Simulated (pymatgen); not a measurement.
# TlCl: neutron powder diffraction

TlCl is cubic, space group Pm3̄m (No. 221). This is a computed pattern, not a measured one: kinematic neutron intensities for neutrons of 2.0775 Å from 5° to 150°, with the atoms at rest, nuclear scattering alone. Lines under 1 % of the strongest are left out.

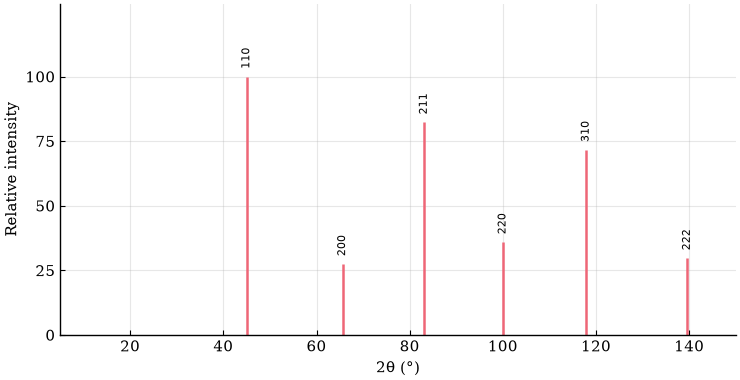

## Questions

1. The line at 65.62° is (200). How long is the edge of the cubic cell?
2. What d belongs to the highest line, at 2θ = 45.06°?
3. Where would the line at 65.62° stand with neutrons of 2.4 Å?

## Answers

1. a = d√4 = 1.917 × 2.000 = 3.83 Å.
2. d = λ / (2 sin θ) = 2.0775 / (2 × sin 22.530°) = 2.711 Å; the planes are (110).
3. The spacing stays at 1.917 Å, so sin θ = 2.4 / (2 × 1.917) = 0.6260 and 2θ = 77.5°.

Run time: 1.3 s on 1 thread of Arm Neoverse V2, shared host (pymatgen, neutron powder pattern, TlCl).
